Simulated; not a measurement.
## LiTaO3 (R3c): refractive index against wavelength

The refractive index of LiTaO3 (R3c) along x below the direct gap (3.93 eV on the mesh) is read from one computed spectrum, n = √(Re ε). x, y and z are the Cartesian axes of the input cell.

Cell: a, b, c = 5.474, 5.474, 5.474 Å (primitive vectors), 10 atoms.

Method: PBE, independent particles, k-mesh 6×6×6 with interpolation inside its cells, Gaussian parameter 0.1 eV.

Launch of the response step: `dft run input.yaml --threads 4 --pin off --max-ram 8192MiB --backend cpu --events-out ev --progress --plain --runs-dir out`. The run took 44 s, on 4 threads of Intel(R) Xeon(R) Processor @ 2.70GHz (shared host).

```tsv
wavelength (nm)	photon energy E (eV)	n
1310	0.946	2.3124
1064	1.165	2.3224
850	1.459	2.3398
700	1.771	2.3639
633	1.959	2.3816
532	2.331	2.4254
450	2.755	?
```

In the single-oscillator model n² − 1 = E₀E_d/(E₀² − E²), so 1/(n² − 1) = E₀/E_d − E²/(E₀E_d) is linear in E².

Working, on the rows shown:

| x = E² (eV²) | y = 1/(n² − 1) |
| --- | --- |
| 0.895757 | 0.230033 |
| 1.35784 | 0.227607 |
| 2.12762 | 0.22348 |
| 3.13716 | 0.217959 |
| 3.83641 | 0.21404 |
| 5.43137 | 0.20481 |

Means: x̄ = 2.7977, ȳ = 0.21966. Σ(x − x̄)(y − ȳ) = -0.07926, Σ(x − x̄)² = 14.27. Slope = -0.07926 / 14.27 = -0.005554; intercept = ȳ − slope · x̄ = 0.23519. Turned back into n, the line misses the rows shown by at most 0.0011.

Question: What does the fit predict for the withheld row, and how well does it do?

Answer: At x = 7.5912 the line gives y = 0.19303, that is 2.4861. The run gave 2.4944, so the extrapolation is off by 0.0083, 5 % of the range in the table.

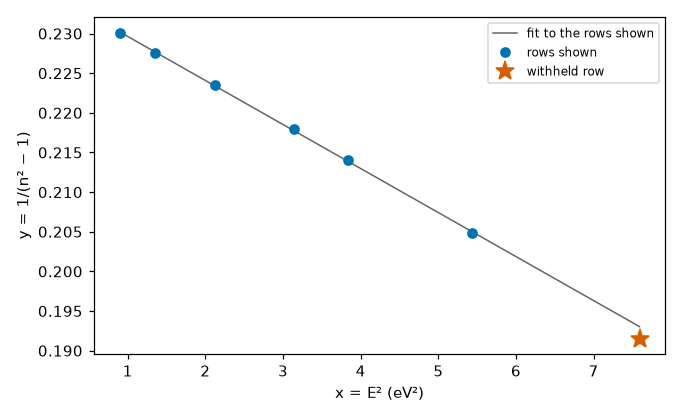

Refitted with all rows, the slope is -0.00574 and the intercept 0.23562. These give E₀ = √(intercept/−slope) = 6.41 eV and E_d = E₀/intercept = 27.2 eV; E₀ is 1.6 times the direct gap. The electronic limit at long wavelengths, without lattice vibrations, is n = √(1 + 1/intercept) = 2.290. Excitons are left out and so are local fields; PBE gaps are as a rule too small. Spin-orbit coupling is left out.

[Logs are printed without paths, hosts, clocks, repeated set-up lines and the standing remarks that a program may print on its own settings, such as how far it seeks lower states.]
